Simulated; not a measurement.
# Pt: two normal modes frozen in, part 2 of 3

A grid of calculations on Pt (P6_3/mmc, No. 194; 2 atoms in the cell), to see where the energy is lowest and how it rises around there.

DFT PBE, scalar-relativistic, plane waves, PAW. Earlier steps stand in the parts before.

**4. Reference cell**

Contents of input.yaml:

```yaml
crystal:
  lattice:
    - [2.7585396153, 0.0, 0.0]
    - [-1.3792698077, 2.3889653842, 0.0]
    - [0.0, 0.0, 4.7813829964]
  atoms:
    - { symbol: Pt, position: [0.6666666667, 0.3333333333, 0.75] }
    - { symbol: Pt, position: [0.3333333333, 0.6666666667, 0.25] }
basis:
  ecutwfc: 420
kpoints:
  mp_grid: { grid: [18, 18, 10] }
hamiltonian:
  xc: pbe
scf:
  occupations: { method: gaussian, width: 0.15 }
output:
  forces: true
  stress: true
  eigenvalues: true
  write_density: true
  write_potential: true
  elf: true
  volumetric_format: npy
```

Started as:

```sh
dft run input.yaml --threads 1 --pin off --max-ram 2048MiB --backend cpu --events-out ev --progress --plain --runs-dir out
```

The program printed, cut to the lines that bear on the results:

```text
[...]
SCF converged after 6 iterations
Free energy (F): -25045.935187 eV
[...]
E sigma→0 (E₀):  -25045.914208 eV
Entropy (-TS):   -0.041959 eV (-20.979 meV/atom)
Fermi energy:    22.049086 eV
[...]
--- Forces (eV/Å), atoms counted from 1 ---
  atom   1  Pt     0.00000000    -0.00000000    -0.00000000
  atom   2  Pt     0.00000000     0.00000000     0.00000000
[...]
--- Stress (GPa, compression-positive) ---
        0.254838       0.000000      -0.000000
        0.000000       0.254838      -0.000000
       -0.000000      -0.000000      -0.192144
  P = ⅓ Tr σ = 0.1058 GPa (1.058 kbar)
--- Band table (eV; the first three rows and the last of 222) ---
  k-point 0: bands = ["-76.2652", "-76.2457", "-30.5533", "-30.3568", "-30.3568", "-30.3161", "-30.3161", "-30.2193", "12.3187", "14.9671", "18.0995", "18.6142", "18.6142", "18.9831", "18.9831", "20.2285", "20.2285", "21.3176", "21.8230", "21.8230", "26.7685", "37.1333"]
[...]
```

Wall time 7.3 s (1 thread of Arm Neoverse V1, shared host); peak memory 0.38 GiB.

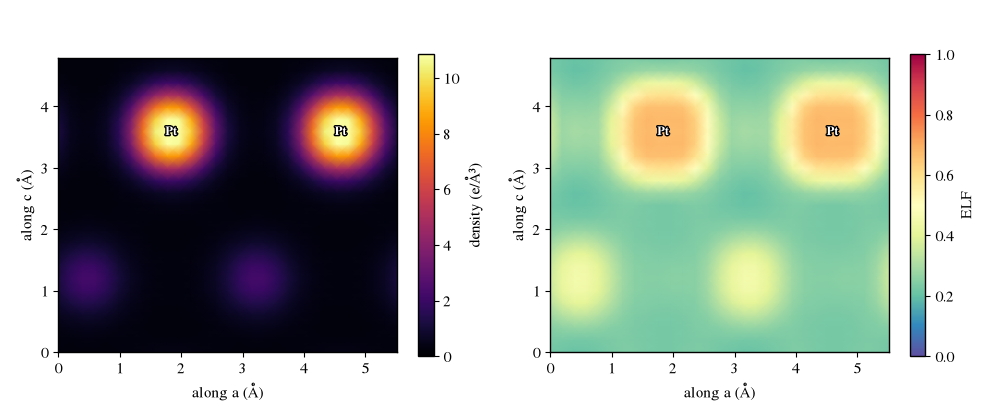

Density (left) and ELF (right) in a lattice plane of the grid's cell (edges 2.76 and 4.78 Å, at 0.333 of the third edge), which holds Pt. Only atoms in the plane are labelled. Both are smooth fields of the valence electrons: close to the nuclei they are not physical.

**5. Normal modes**

input.yaml: that of step 4 with these lines changed.

```diff
@@ -17,8 +17,8 @@
 output:
-  forces: true
-  stress: true
   eigenvalues: true
-  write_density: true
-  write_potential: true
-  elf: true
-  volumetric_format: npy
+phonons:
+  method: fd
+  supercell: [1, 1, 1]
+  amplitude: 0.02
+  eigenvectors: true
+  dielectric: false
```

Started as:

```sh
dft run input.yaml --threads 1 --pin off --max-ram 2048MiB --backend cpu --events-out ev --progress --plain --runs-dir out
```

The program printed, cut to the lines that bear on the results:

```text
Warning: RAYON_NUM_THREADS=1 ignored (pool sized by the plan → 1); use --threads N
[...]
Pseudopotentials: kind: paw
Pseudopotential: Pt, paw, valence charge 18, recommended cutoff 420 eV (normal), Pt.paw
Functional definition: PBE
[...]
Crystal: 2 atoms, lattice volume = 31.510 Å³
Basis set: ecut = 420 eV, 597 PW (Γ), exchange–correlation on 40×40×64 points (8 copies of the dense FFT grid, shifted against one another)
[...]
  ASR residual: 2.101e-4 → 0.000e0 eV/Å²; symmetrization residual: 8.882e-15 eV/Å²
  largest component of a force at the reference: 8.3e-17 eV/Å
  ASR residual per site (eV/Å²): 2.10e-4 2.10e-4
  Γ frequencies (cm⁻¹): -23.64 -23.64 0.00 0.00 0.00 166.88
  density of states and harmonic sums: on the 26×26×13 q-mesh, interpolated from the force constants of a 1×1×1 supercell (no non-analytic term)
  largest difference from the sums on the solved wave vectors: F 1.93e-1 eV, S 2.79e-4 and C_V 8.62e-5 eV/K
[...]
```

It took 70 s on 1 thread of Arm Neoverse V1, shared host; peak memory 0.89 GiB.

The modes, lowest first (cm⁻¹, without the LO–TO term): 1: 24i, 2: 24i, 3: 0, 4: 0, 5: 0, 6: 167. Three modes near zero are the rigid translations.

**6. How far to go along the mode: mode 1 frozen in at +0.160 Å (largest displacement)**

Contents of input.yaml:

```yaml
crystal:
  lattice:
    - [2.7585396153, 0.0, 0.0]
    - [-1.3792698077, 2.3889653842, 0.0]
    - [0.0, 0.0, 4.7813829964]
  atoms:
    - { symbol: Pt, position: [0.7246683713, 0.3333333333, 0.75] }
    - { symbol: Pt, position: [0.2753316287, 0.6666666667, 0.25] }
basis:
  ecutwfc: 420
kpoints:
  mp_grid: { grid: [18, 18, 10] }
hamiltonian:
  xc: pbe
scf:
  occupations: { method: gaussian, width: 0.15 }
output:
  forces: true
  stress: true
  eigenvalues: true
```

Started as:

```sh
dft run input.yaml --threads 1 --pin off --max-ram 2048MiB --backend cpu --events-out ev --progress --plain --runs-dir out
```

The program printed, cut to the lines that bear on the results:

```text
Warning: RAYON_NUM_THREADS=1 ignored (pool sized by the plan → 1); use --threads N
[...]
Pseudopotentials: kind: paw
Pseudopotential: Pt, paw, valence charge 18, recommended cutoff 420 eV (normal), Pt.paw
Functional definition: PBE
[...]
Crystal: 2 atoms, lattice volume = 31.510 Å³
Basis set: ecut = 420 eV, 597 PW (Γ), exchange–correlation on 40×40×64 points (8 copies of the dense FFT grid, shifted against one another)
[...]
Entropy (-TS):   -0.033370 eV (-16.685 meV/atom)
Fermi energy:    22.054887 eV
[...]
--- Forces (eV/Å), atoms counted from 1 ---
  atom   1  Pt    -0.03077852    -0.23182483     0.00000000
  atom   2  Pt     0.03077852     0.23182483     0.00000000
[...]
--- Stress (GPa, compression-positive) ---
        1.036515       0.667255       0.000000
        0.667256      -0.600510       0.000000
        0.000000       0.000000       2.405976
  P = ⅓ Tr σ = 0.9473 GPa (9.473 kbar)
--- Band table (eV; the first three rows and the last of 984) ---
[... band rows left out ...]
[...]
```

It took 23 s on 1 thread of Arm Neoverse V1, shared host; peak memory 0.72 GiB.

**7. The grid**

The energy is mapped over two normal modes frozen in (zone-centre modes of the cell shown).

The axes are (1) amplitude of mode 1 (24i cm⁻¹), largest displacement: 5 values from −0.193 Å; (2) amplitude of mode 2 (24i cm⁻¹), largest displacement: 5 values from −0.193 Å.

Nothing else is relaxed (the cell and all other modes fixed). Energies count from the relaxed high-symmetry cell. Points are written as (first, second).

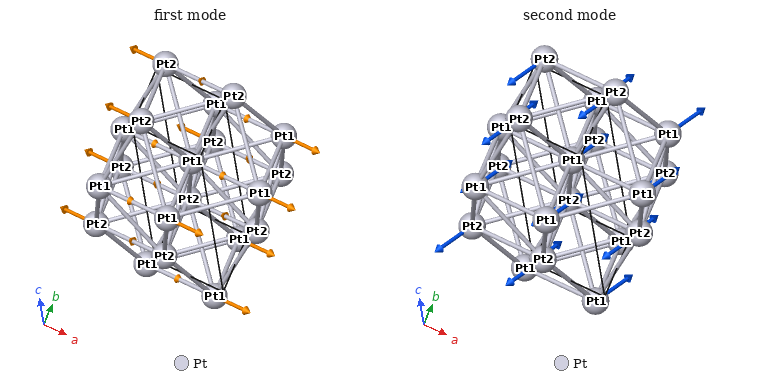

The reference structure; its two panels give the patterns of the first and the second mode as arrows.

Displacement patterns for an amplitude of 1 (Å):

| atom | x1 | y1 | z1 | x2 | y2 | z2 |
| --- | --- | --- | --- | --- | --- | --- |
| Pt1 | 1.000 | 0.000 | 0.000 | 0.000 | 1.000 | 0.000 |
| Pt2 | -1.000 | 0.000 | 0.000 | 0.000 | -1.000 | 0.000 |

Of the runs on the grid, 8 are shown in the steps below; the others differ only in the two coordinates.

**8. Grid point (0.000 Å, 0.193 Å)**

input.yaml: that of step 6 with these lines changed.

```diff
@@ -6,4 +6,4 @@
   atoms:
-    - { symbol: Pt, position: [0.7246683713, 0.3333333333, 0.75] }
-    - { symbol: Pt, position: [0.2753316287, 0.6666666667, 0.25] }
+    - { symbol: Pt, position: [0.707060722, 0.4141214441, 0.75] }
+    - { symbol: Pt, position: [0.292939278, 0.5858785559, 0.25] }
 basis:
```

Started as:

```sh
dft run input.yaml --threads 1 --pin off --max-ram 2048MiB --backend cpu --events-out ev --progress --plain --runs-dir out
```

The program printed, cut to the lines that bear on the results:

```text
Warning: RAYON_NUM_THREADS=1 ignored (pool sized by the plan → 1); use --threads N
[...]
Pseudopotentials: kind: paw
Pseudopotential: Pt, paw, valence charge 18, recommended cutoff 420 eV (normal), Pt.paw
Functional definition: PBE
[...]
Crystal: 2 atoms, lattice volume = 31.510 Å³
Basis set: ecut = 420 eV, 597 PW (Γ), exchange–correlation on 40×40×64 points (8 copies of the dense FFT grid, shifted against one another)
[...]
Entropy (-TS):   -0.032604 eV (-16.302 meV/atom)
Fermi energy:    22.056940 eV
[...]
--- Forces (eV/Å), atoms counted from 1 ---
  atom   1  Pt    -0.00000000     0.18758190     0.00000000
  atom   2  Pt     0.00000000    -0.18758190     0.00000000
[...]
--- Stress (GPa, compression-positive) ---
       -0.153168      -0.000000       0.000000
       -0.000000       0.883482       0.000000
        0.000000       0.000000       0.850069
  P = ⅓ Tr σ = 0.5268 GPa (5.268 kbar)
--- Band table (eV; the first three rows and the last of 546) ---
[... band rows left out ...]
[...]
```

It took 14 s on 1 thread of Arm Neoverse V1, shared host; peak memory 0.53 GiB.

Energy on the map's scale: −40 meV.

**9. Point (0.000 Å, −0.193 Å)**

input.yaml: that of step 8 with these lines changed.

```diff
@@ -6,4 +6,4 @@
   atoms:
-    - { symbol: Pt, position: [0.707060722, 0.4141214441, 0.75] }
-    - { symbol: Pt, position: [0.292939278, 0.5858785559, 0.25] }
+    - { symbol: Pt, position: [0.6262726113, 0.2525452226, 0.75] }
+    - { symbol: Pt, position: [0.3737273887, 0.7474547774, 0.25] }
 basis:
```

Started as:

```sh
dft run input.yaml --threads 1 --pin off --max-ram 2048MiB --backend cpu --events-out ev --progress --plain --runs-dir out
```

The program printed, cut to the lines that bear on the results:

```text
[...]
SCF converged after 6 iterations
Free energy (F): -25045.896019 eV
[...]
E sigma→0 (E₀):  -25045.879627 eV
Entropy (-TS):   -0.032783 eV (-16.391 meV/atom)
Fermi energy:    22.061453 eV
[...]
--- Forces (eV/Å), atoms counted from 1 ---
  atom   1  Pt    -0.00000000     0.30756033     0.00000000
  atom   2  Pt     0.00000000    -0.30756033     0.00000000
[...]
--- Stress (GPa, compression-positive) ---
       -1.472806      -0.000000       0.000000
       -0.000000       2.034651       0.000000
        0.000000       0.000000       6.032226
  P = ⅓ Tr σ = 2.1980 GPa (21.980 kbar)
--- Band table (eV; the first three rows and the last of 546) ---
  k-point 0: bands = ["-76.2842", "-76.2594", "-30.6397", "-30.3950", "-30.3322", "-30.3111", "-30.3095", "-30.2385", "12.3265", "15.0296", "17.6714", "18.5879", "18.7793", "18.7980", "19.2164", "19.8238", "21.0169", "21.0202", "21.3365", "22.1107", "26.9438", "37.1850"]
[...]
```

Wall time 18 s (1 thread of Arm Neoverse V1, shared host); peak memory 0.5 GiB.

On the map this point reads 39 meV.

**10. Variant: basis.precision f64, eigensolver.kind davidson**

input.yaml: that of step 9 with these lines changed.

```diff
@@ -10,2 +10,3 @@
   ecutwfc: 420
+  precision: f64
 kpoints:
@@ -16,5 +17,6 @@
   occupations: { method: gaussian, width: 0.15 }
+  eigensolver: { kind: davidson }
 output:
   forces: true
+  eigenvalues: true
   stress: true
-  eigenvalues: true
```

Started as:

```sh
dft run input.yaml --threads 1 --pin off --max-ram 2048MiB --backend cpu --events-out ev --progress --plain --runs-dir out
```

The program printed, cut to the lines that bear on the results:

```text
Warning: RAYON_NUM_THREADS=1 ignored (pool sized by the plan → 1); use --threads N
[...]
Pseudopotentials: kind: paw
Pseudopotential: Pt, paw, valence charge 18, recommended cutoff 420 eV (normal), Pt.paw
Functional definition: PBE
[...]
Crystal: 2 atoms, lattice volume = 31.510 Å³
Basis set: ecut = 420 eV, 597 PW (Γ), exchange–correlation on 40×40×64 points (8 copies of the dense FFT grid, shifted against one another)
[...]
Entropy (-TS):   -0.032783 eV (-16.391 meV/atom)
Fermi energy:    22.061471 eV
[...]
--- Forces (eV/Å), atoms counted from 1 ---
  atom   1  Pt    -0.00000000     0.30754576     0.00000000
  atom   2  Pt     0.00000000    -0.30754576     0.00000000
[...]
--- Stress (GPa, compression-positive) ---
       -1.472692      -0.000000       0.000000
       -0.000000       2.034733       0.000000
        0.000000       0.000000       6.032220
  P = ⅓ Tr σ = 2.1981 GPa (21.981 kbar)
--- Band table (eV; the first three rows and the last of 546) ---
[... band rows left out ...]
[...]
```

Wall time 21 s (1 thread of Arm Neoverse V1, shared host); peak memory 0.46 GiB.

| run | ending | energy change | pressure (GPa) | gap (eV) | force (eV/Å) | cycles | time |
| --- | --- | --- | --- | --- | --- | --- | --- |
| step 9 | converged | 0 | 2.2 | 0.00 | 0.31 | 6 | 18 s |
| variant | converged | 0.0 meV/atom | 2.2 | 0.00 | 0.31 | 6 | 21 s |

Energy and cycle count are those of the reference, so the change (arithmetic precision and solver) left the result and the number of cycles as they were.

**11. The run at (−0.097 Å, 0.193 Å)**

input.yaml: that of step 9 with these lines changed.

```diff
@@ -6,4 +6,4 @@
   atoms:
-    - { symbol: Pt, position: [0.6262726113, 0.2525452226, 0.75] }
-    - { symbol: Pt, position: [0.3737273887, 0.7474547774, 0.25] }
+    - { symbol: Pt, position: [0.6720784439, 0.4141214441, 0.75] }
+    - { symbol: Pt, position: [0.3279215561, 0.5858785559, 0.25] }
 basis:
@@ -20 +20,5 @@
   eigenvalues: true
+  write_density: true
+  write_potential: true
+  elf: true
+  volumetric_format: npy
```

Started as:

```sh
dft run input.yaml --threads 1 --pin off --max-ram 2048MiB --backend cpu --events-out ev --progress --plain --runs-dir out
```

The program printed, cut to the lines that bear on the results:

```text
Warning: RAYON_NUM_THREADS=1 ignored (pool sized by the plan → 1); use --threads N
[...]
Pseudopotentials: kind: paw
Pseudopotential: Pt, paw, valence charge 18, recommended cutoff 420 eV (normal), Pt.paw
Functional definition: PBE
[...]
Crystal: 2 atoms, lattice volume = 31.510 Å³
Basis set: ecut = 420 eV, 597 PW (Γ), exchange–correlation on 40×40×64 points (8 copies of the dense FFT grid, shifted against one another)
[...]
Entropy (-TS):   -0.031416 eV (-15.708 meV/atom)
Fermi energy:    22.056781 eV
[...]
--- Forces (eV/Å), atoms counted from 1 ---
  atom   1  Pt     0.33933002     0.11377241     0.00000000
  atom   2  Pt    -0.33933002    -0.11377241     0.00000000
[...]
--- Stress (GPa, compression-positive) ---
        0.158886      -1.118082       0.000000
       -1.118081       0.306474       0.000000
        0.000000       0.000000       4.022501
  P = ⅓ Tr σ = 1.4960 GPa (14.960 kbar)
--- Band table (eV; the first three rows and the last of 984) ---
[... band rows left out ...]
[...]
```

Wall time 35 s (1 thread of Arm Neoverse V1, shared host); peak memory 0.71 GiB.

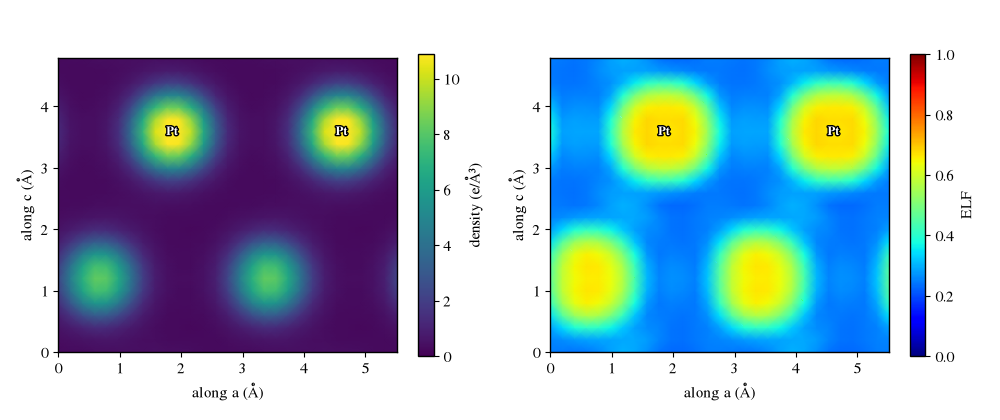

Density (left) and ELF (right) in a lattice plane of the grid's cell (edges 2.76 and 4.78 Å, at 0.414 of the third edge), which holds Pt. Only atoms in the plane are labelled. Both are smooth fields of the valence electrons: close to the nuclei they are not physical.

Energy on the map's scale: −4.2 meV.

**12. Grid point (0.000 Å, −0.097 Å)**

Contents of input.yaml:

```yaml
crystal:
  lattice:
    - [2.7585396153, 0.0, 0.0]
    - [-1.3792698077, 2.3889653842, 0.0]
    - [0.0, 0.0, 4.7813829964]
  atoms:
    - { symbol: Pt, position: [0.646469639, 0.292939278, 0.75] }
    - { symbol: Pt, position: [0.353530361, 0.707060722, 0.25] }
basis:
  ecutwfc: 420
kpoints:
  mp_grid: { grid: [18, 18, 10] }
hamiltonian:
  xc: pbe
scf:
  occupations: { method: gaussian, width: 0.15 }
output:
  forces: true
  stress: true
  eigenvalues: true
```

Started as:

```sh
dft run input.yaml --threads 1 --pin off --max-ram 2048MiB --backend cpu --events-out ev --progress --plain --runs-dir out
```

The program printed, cut to the lines that bear on the results:

```text
Warning: RAYON_NUM_THREADS=1 ignored (pool sized by the plan → 1); use --threads N
[...]
Pseudopotentials: kind: paw
Pseudopotential: Pt, paw, valence charge 18, recommended cutoff 420 eV (normal), Pt.paw
Functional definition: PBE
[...]
Crystal: 2 atoms, lattice volume = 31.510 Å³
Basis set: ecut = 420 eV, 597 PW (Γ), exchange–correlation on 40×40×64 points (8 copies of the dense FFT grid, shifted against one another)
[...]
Entropy (-TS):   -0.036705 eV (-18.352 meV/atom)
Fermi energy:    22.050594 eV
[...]
--- Forces (eV/Å), atoms counted from 1 ---
  atom   1  Pt    -0.00000000     0.07429135     0.00000000
  atom   2  Pt     0.00000000    -0.07429135     0.00000000
[...]
--- Stress (GPa, compression-positive) ---
       -0.767636      -0.000000       0.000000
       -0.000000       1.122581       0.000000
        0.000000       0.000000       1.170447
  P = ⅓ Tr σ = 0.5085 GPa (5.085 kbar)
--- Band table (eV; the first three rows and the last of 546) ---
[... band rows left out ...]
[...]
```

Run time: 13 s. Hardware: 1 thread of Arm Neoverse V1, shared host; peak memory 0.53 GiB.

On the map this point reads 3.6 meV.

**13. Changing settings: xc_grid 2, xc rpbe**

input.yaml: that of step 12 with these lines changed.

```diff
@@ -10,2 +10,3 @@
   ecutwfc: 420
+  xc_grid: 2
 kpoints:
@@ -13,3 +14,3 @@
 hamiltonian:
-  xc: pbe
+  xc: rpbe
 scf:
@@ -18,3 +19,3 @@
   forces: true
+  eigenvalues: true
   stress: true
-  eigenvalues: true
```

Started as:

```sh
dft run input.yaml --threads 1 --pin off --max-ram 2048MiB --backend cpu --events-out ev --progress --plain --runs-dir out
```

The program printed, cut to the lines that bear on the results:

```text
Warning: RAYON_NUM_THREADS=1 ignored (pool sized by the plan → 1); use --threads N
[...]
Pseudopotentials: kind: paw
Pseudopotential: Pt, paw, valence charge 18, recommended cutoff 420 eV (normal), Pt.paw
Functional definition: RPBE
[...]
Crystal: 2 atoms, lattice volume = 31.510 Å³
Basis set: ecut = 420 eV, 597 PW (Γ), exchange–correlation on 40×40×64 points (8 copies of the dense FFT grid, shifted against one another)
[...]
Entropy (-TS):   -0.036561 eV (-18.281 meV/atom)
Fermi energy:    22.134595 eV
[...]
--- Forces (eV/Å), atoms counted from 1 ---
  atom   1  Pt    -0.00000000     0.08275927     0.00000000
  atom   2  Pt     0.00000000    -0.08275927     0.00000000
[...]
--- Stress (GPa, compression-positive) ---
        3.344167      -0.000000       0.000000
       -0.000000       5.393125       0.000000
        0.000000       0.000000       5.070065
  P = ⅓ Tr σ = 4.6025 GPa (46.025 kbar)
--- Band table (eV; the first three rows and the last of 546) ---
[... band rows left out ...]
[...]
```

Wall time 13 s (1 thread of Arm Neoverse V1, shared host); peak memory 0.53 GiB.

| run | ending | energy change | pressure (GPa) | gap (eV) | force (eV/Å) | cycles | time |
| --- | --- | --- | --- | --- | --- | --- | --- |
| step 12 | converged | - | 0.5 | 0.00 | 0.07 | 6 | 13 s |
| variant | converged | not comparable | 4.6 | 0.00 | 0.08 | 6 | 13 s |

A change of functional puts the total energy on another scale; the pressure goes from 0.5 to 4.6 GPa. At this fixed cell a higher pressure means that this functional prefers a larger volume than the reference.

**14. Point (−0.097 Å, 0.000 Å)**

input.yaml: that of step 12 with these lines changed.

```diff
@@ -6,4 +6,4 @@
   atoms:
-    - { symbol: Pt, position: [0.646469639, 0.292939278, 0.75] }
-    - { symbol: Pt, position: [0.353530361, 0.707060722, 0.25] }
+    - { symbol: Pt, position: [0.6316843886, 0.3333333333, 0.75] }
+    - { symbol: Pt, position: [0.3683156114, 0.6666666667, 0.25] }
 basis:
@@ -20 +20,5 @@
   eigenvalues: true
+  write_density: true
+  write_potential: true
+  elf: true
+  volumetric_format: npy
```

Started as:

```sh
dft run input.yaml --threads 1 --pin off --max-ram 2048MiB --backend cpu --events-out ev --progress --plain --runs-dir out
```

The program printed, cut to the lines that bear on the results:

```text
[...]
SCF converged after 6 iterations
Free energy (F): -25045.937779 eV
[...]
E sigma→0 (E₀):  -25045.919263 eV
Entropy (-TS):   -0.037032 eV (-18.516 meV/atom)
Fermi energy:    22.053129 eV
[...]
--- Forces (eV/Å), atoms counted from 1 ---
  atom   1  Pt    -0.01559816    -0.09785355     0.00000000
  atom   2  Pt     0.01559816     0.09785355     0.00000000
[...]
--- Stress (GPa, compression-positive) ---
        0.679569      -0.477343       0.000000
       -0.477343      -0.228963       0.000000
        0.000000       0.000000       0.751055
  P = ⅓ Tr σ = 0.4006 GPa (4.006 kbar)
--- Band table (eV; the first three rows and the last of 984) ---
  k-point 0: bands = ["-76.2716", "-76.2511", "-30.5743", "-30.3885", "-30.3305", "-30.3262", "-30.3065", "-30.2275", "12.3200", "14.9743", "17.9712", "18.5578", "18.7014", "18.9190", "19.1050", "19.8959", "20.6384", "21.3217", "21.4281", "22.1234", "26.8075", "37.1115"]
[...]
```

Run time: 33 s. Hardware: 1 thread of Arm Neoverse V1, shared host; peak memory 0.71 GiB.

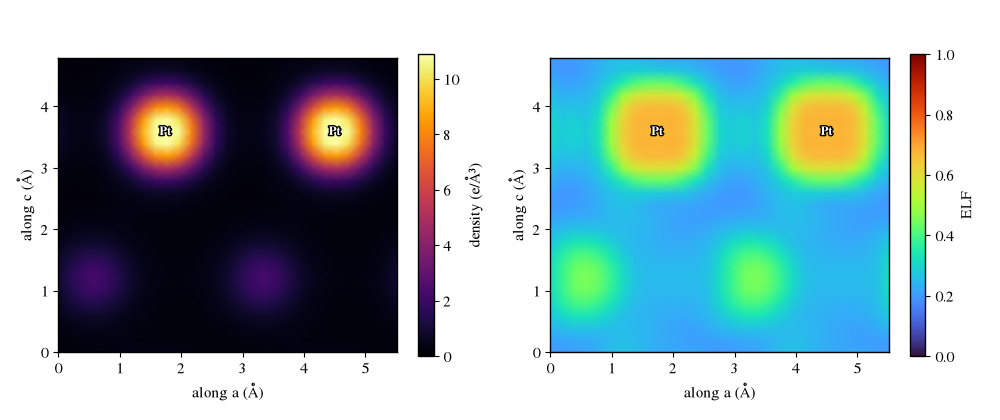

Density (left) and ELF (right) in a lattice plane of the grid's cell (edges 2.76 and 4.78 Å, at 0.333 of the third edge), which holds Pt. Only atoms in the plane are labelled. Both are smooth fields of the valence electrons: close to the nuclei they are not physical.

That is −2.6 meV from the zero.

**15. Grid point (0.000 Å, 0.097 Å)**

input.yaml: that of step 14 with these lines changed.

```diff
@@ -6,4 +6,4 @@
   atoms:
-    - { symbol: Pt, position: [0.6316843886, 0.3333333333, 0.75] }
-    - { symbol: Pt, position: [0.3683156114, 0.6666666667, 0.25] }
+    - { symbol: Pt, position: [0.6868636944, 0.3737273887, 0.75] }
+    - { symbol: Pt, position: [0.3131363056, 0.6262726113, 0.25] }
 basis:
```

Started as:

```sh
dft run input.yaml --threads 1 --pin off --max-ram 2048MiB --backend cpu --events-out ev --progress --plain --runs-dir out
```

The program printed, cut to the lines that bear on the results:

```text
Warning: RAYON_NUM_THREADS=1 ignored (pool sized by the plan → 1); use --threads N
[...]
Pseudopotentials: kind: paw
Pseudopotential: Pt, paw, valence charge 18, recommended cutoff 420 eV (normal), Pt.paw
Functional definition: PBE
[...]
Crystal: 2 atoms, lattice volume = 31.510 Å³
Basis set: ecut = 420 eV, 597 PW (Γ), exchange–correlation on 40×40×64 points (8 copies of the dense FFT grid, shifted against one another)
[...]
Entropy (-TS):   -0.037173 eV (-18.586 meV/atom)
Fermi energy:    22.055851 eV
[...]
--- Forces (eV/Å), atoms counted from 1 ---
  atom   1  Pt    -0.00000000     0.11032951     0.00000000
  atom   2  Pt     0.00000000    -0.11032951     0.00000000
[...]
--- Stress (GPa, compression-positive) ---
        0.271561      -0.000000       0.000000
       -0.000000       0.289637       0.000000
        0.000000       0.000000       0.315351
  P = ⅓ Tr σ = 0.2922 GPa (2.922 kbar)
--- Band table (eV; the first three rows and the last of 546) ---
[... band rows left out ...]
[...]
```

It took 19 s on 1 thread of Arm Neoverse V1, shared host; peak memory 0.51 GiB.

On the map this point reads −9 meV.

(Part 2 of 3 ends here.)
